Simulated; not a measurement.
# BN: a line through an energy map, part 2 of 2

How does the energy of BN (P6_3/mmc, No. 194; 4 atoms in the cell) vary with amplitude of mode 10 (1386 cm⁻¹), at amplitude of mode 6 (113 cm⁻¹) = −0.115 Å?

DFT LDA, scalar-relativistic, plane waves, PAW. Earlier steps stand in the parts before.

**7. The run at (−0.115 Å, −0.017 Å)**

input.yaml

```yaml
crystal:
  lattice:
    - [2.4883517136, 0.0, 0.0]
    - [-1.2441758568, 2.1549757975, 0.0]
    - [0.0, 0.0, 6.4952714786]
  atoms:
    - { symbol: B, position: [0.3265818762, 0.6666666667, 0.2323717915] }
    - { symbol: B, position: [0.6666984026, 0.3333333333, 0.7676282085] }
    - { symbol: "N", position: [0.3333054326, 0.6666666667, 0.7674832063] }
    - { symbol: "N", position: [0.6718805592, 0.3333333333, 0.2325167937] }
basis:
  ecutwfc: 520.0
kpoints:
  mp_grid: { grid: [12, 12, 4] }
hamiltonian:
  xc: lda
  pseudopotentials: { kind: paw, paw: { folder: soft_1 } }
scf:
  occupations: { method: gaussian, width: 0.05 }
output:
  forces: true
  stress: true
  eigenvalues: true
  write_density: true
  write_potential: true
  elf: true
  volumetric_format: npy
```

The run is started by

```bash
dft run input.yaml --threads 1 --pin off --max-ram 2048MiB --backend cpu --events-out ev --progress --plain --runs-dir out
```

Output, cut to the lines that bear on the results:

```text
Warning: <dir> the record states the generating functional pbe (its physics header spells it `PBE`), which answers neither for hamiltonian.xc's functional nor for the lda family's — results may be inconsistent (PPs are generated against a specific XC)
[...]
Warning: RAYON_NUM_THREADS=1 ignored (pool sized by the plan → 1); use --threads N
[...]
Pseudopotentials: kind: paw
Pseudopotential: B, paw, valence charge 3, recommended cutoff 420 eV (normal), <dir>
Pseudopotential: N, paw, valence charge 5, recommended cutoff 420 eV (normal), <dir>
Functional definition: SPW92
[...]
Crystal: 4 atoms, lattice volume = 34.830 Å³
Basis set: ecut = 520 eV, 961 PW (Γ)
Bands: 12, of which v1, the nominal top of the filled ones, is band 8 counted from 1 (7 counted from 0)
Symmetry: 1 space group operations
Space group: P1 (ITA 1), of the structure as read, at distance tolerance 3.3e-5 Å
k-points: 292 of 576 (time reversal used)
[...]
SCF iter   1: F=—  HF=-1055.578214 eV  |F-HF|=—  |Δ(HF+E_count)|=         —  Δρ=1.50e-1  dr2=7.56e0  ethr=3.10e-3  ⟨swp⟩=6.1  Hψ=21115  notcnv=0
[...]
SCF iter   8: F=-1052.676542 eV  HF=-1052.676542 eV  |F-HF|=1.30e-9  |Δ(HF+E_count)|=   6.48e-9  Δρ=3.67e-6  dr2=2.97e-9  ethr=6.25e-10  ⟨swp⟩=9.9  Hψ=27924  notcnv=0
[...]
SCF converged after 8 iterations
Free energy (F): -1052.676542 eV
[...]
E sigma→0 (E₀):  -1052.676542 eV
Fermi energy:    6.824336 eV
[...]
--- Forces (eV/Å), atoms counted from 1 ---
  atom   1  B      1.28199226     0.05977957     0.06232951
  atom   2  B     -0.00605220    -0.00003675    -0.06245877
  atom   3  N      0.00722576     0.00026682    -0.08478129
  atom   4  N     -1.28316123    -0.06000943     0.08491629
[...]
--- Stress (GPa, compression-positive) ---
        0.431702       1.892109      -0.015508
        1.892109       0.285981      -0.002099
       -0.015508      -0.002099       0.848780
  P = ⅓ Tr σ = 0.5222 GPa (5.222 kbar)
--- Band table (eV; the first three rows and the last of 292) ---
  k-point 0: bands = ["-12.9538", "-12.5353", "-1.7656", "0.7827", "3.1571", "3.5071", "3.5083", "3.8616", "9.8941", "15.3265", "15.9832", "16.4593"]
[...]
```

Wall time 46 s (1 thread of Arm Neoverse N1, shared host); peak memory 0.43 GiB.

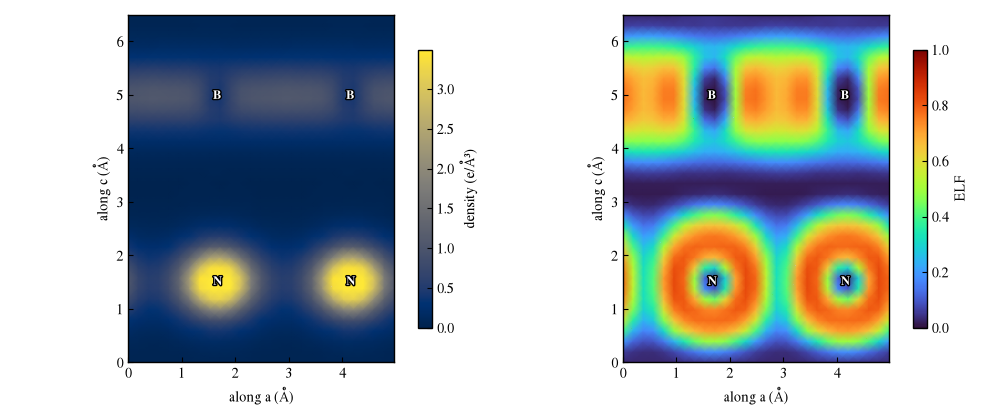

Density (left) and ELF (right) in a lattice plane of the grid's cell (edges 2.49 and 6.50 Å, at 0.333 of the third edge), which holds B and N. Only atoms in the plane are labelled. Both are smooth fields of the valence electrons: close to the nuclei they are not physical.

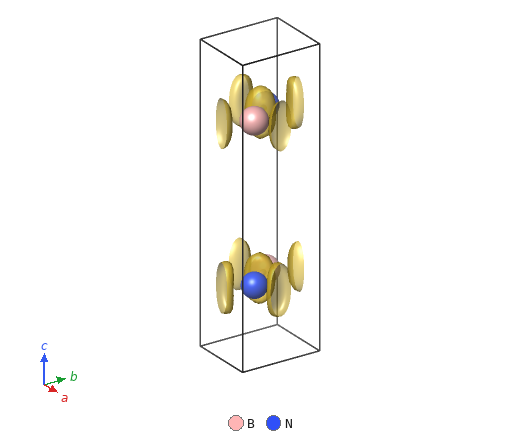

Surface of ELF = 0.85, drawn in one cell.

The highest ELF values outside the cores: 0.92 on the B–N line, 0.6 Å from B.

Energy on the map's scale: 35 meV.

**8. The run at (−0.115 Å, 0.000 Å)**

input.yaml

```yaml
crystal:
  lattice:
    - [2.4883517136, 0.0, 0.0]
    - [-1.2441758568, 2.1549757975, 0.0]
    - [0.0, 0.0, 6.4952714786]
  atoms:
    - { symbol: B, position: [0.3333333333, 0.6666666667, 0.2323717915] }
    - { symbol: B, position: [0.6666666667, 0.3333333333, 0.7676282085] }
    - { symbol: "N", position: [0.3333333333, 0.6666666667, 0.7674832063] }
    - { symbol: "N", position: [0.6666666667, 0.3333333333, 0.2325167937] }
basis:
  ecutwfc: 520.0
kpoints:
  mp_grid: { grid: [12, 12, 4] }
hamiltonian:
  xc: lda
  pseudopotentials: { kind: paw, paw: { folder: soft_1 } }
scf:
  occupations: { method: gaussian, width: 0.05 }
output:
  forces: true
  stress: true
  eigenvalues: true
```

The run is started by

```bash
dft run input.yaml --threads 1 --pin off --max-ram 2048MiB --backend cpu --events-out ev --progress --plain --runs-dir out
```

Output, cut to the lines that bear on the results:

```text
Warning: <dir> the record states the generating functional pbe (its physics header spells it `PBE`), which answers neither for hamiltonian.xc's functional nor for the lda family's — results may be inconsistent (PPs are generated against a specific XC)
[...]
Warning: RAYON_NUM_THREADS=1 ignored (pool sized by the plan → 1); use --threads N
[...]
Pseudopotentials: kind: paw
Pseudopotential: B, paw, valence charge 3, recommended cutoff 420 eV (normal), <dir>
Pseudopotential: N, paw, valence charge 5, recommended cutoff 420 eV (normal), <dir>
Functional definition: SPW92
[...]
Crystal: 4 atoms, lattice volume = 34.830 Å³
Basis set: ecut = 520 eV, 961 PW (Γ)
Bands: 12, of which v1, the nominal top of the filled ones, is band 8 counted from 1 (7 counted from 0)
Symmetry: 12 space group operations
Space group: P-3m1 (ITA 164), of the structure as read, at distance tolerance 3.3e-5 Å
k-points: 69 of 576
[...]
SCF iter   1: F=—  HF=-1055.591208 eV  |F-HF|=—  |Δ(HF+E_count)|=         —  Δρ=1.50e-1  dr2=7.54e0  ethr=3.10e-3  ⟨swp⟩=6.0  Hψ=4953  notcnv=0
[...]
SCF iter   8: F=-1052.695628 eV  HF=-1052.695628 eV  |F-HF|=9.27e-10  |Δ(HF+E_count)|=   4.41e-9  Δρ=3.40e-6  dr2=2.45e-9  ethr=6.25e-10  ⟨swp⟩=6.2  Hψ=4628  notcnv=0
[...]
SCF converged after 8 iterations
Free energy (F): -1052.695628 eV
[...]
E sigma→0 (E₀):  -1052.695628 eV
Fermi energy:    6.852364 eV
[...]
--- Forces (eV/Å), atoms counted from 1 ---
  atom   1  B      0.00000000    -0.00000000     0.06246960
  atom   2  B      0.00000000     0.00000000    -0.06246960
  atom   3  N      0.00000000    -0.00000000    -0.08488507
  atom   4  N      0.00000000     0.00000000     0.08488507
[...]
--- Stress (GPa, compression-positive) ---
        0.083581      -0.000000      -0.000000
       -0.000000       0.083581      -0.000000
       -0.000000      -0.000000       0.850730
  P = ⅓ Tr σ = 0.3393 GPa (3.393 kbar)
--- Band table (eV; the first three rows and the last of 69) ---
  k-point 0: bands = ["-12.9532", "-12.5347", "-1.7645", "0.7844", "3.4803", "3.4803", "3.5370", "3.5370", "9.8946", "15.3271", "16.3880", "16.3880"]
[...]
```

It took 4.8 s on 1 thread of Arm Neoverse N1, shared host; peak memory 0.29 GiB.

Energy on the map's scale: 16 meV.

**9. Results**

What follows sums up all 2 parts.

```
amplitude of mode 10 (1386 cm⁻¹), largest displacement (Å)  step  energy (meV)  slope (meV per Å)  pressure (GPa)  band gap on the k-mesh (eV)  largest force on an atom (eV/Å)
                                                    −0.067     3           321              −9163            3.26                         3.75                             5.27
                                                    −0.050     4           188              −6845            1.98                         3.88                             3.90
                                                    −0.034     5            92              −4542            1.07                         3.93                             2.58
                                                    −0.017     7            35              −2273            0.52                         3.98                             1.29
                                                     0.000     8            16                  0            0.34                         4.04                             0.09
                                                     0.017     –            35               2273            0.52                         3.98                             1.29
                                                     0.034     –            92               4542            1.07                         3.93                             2.58
                                                     0.050     –           188               6845            1.98                         3.88                             3.90
                                                     0.067     –           321               9163            3.26                         3.75                             5.27
```

Energies count from the relaxed high-symmetry cell. Rows without a step come from runs not printed here or follow by symmetry. Slopes come from the forces (and the stress, where the cell changes), not from differences of energies.

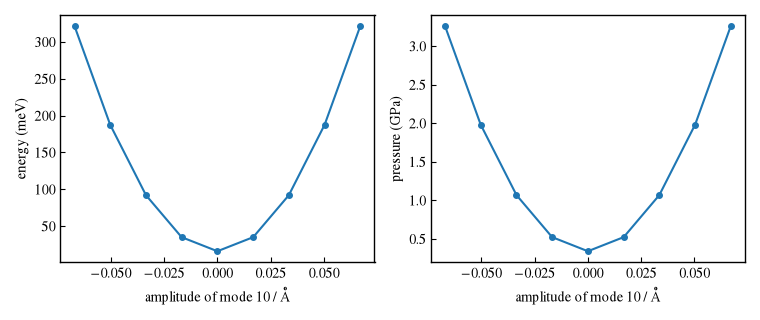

Energy and pressure along the line.

```csv
run,outcome
"step 6, run with basis.precision f64, mp_grid.grid [6, 6, 2], pseudopotentials.source jth, eigensolver.kind davidson, ecutwfc left out, folder left out (against step 5)",converged; the gap on the mesh goes from 3.93 to 3.96 eV
```

The lowest point of the line is at 0.000 Å, 16 meV from the zero. Energies and slopes round the minimum, fitted together, put the minimum at 0.0000 Å, with a curvature of about 140000 meV per Å². The highest point computed, at −0.067 Å, lies 305 meV above the lowest. This is one cut through a surface in two coordinates; the map's lowest point lies off it. With the other coordinates free, the energies away from the reference would be the same or lower.

The gaps are Kohn-Sham values of a semilocal functional, not quasiparticle or optical gaps. Such gaps usually fall short of the measured ones.
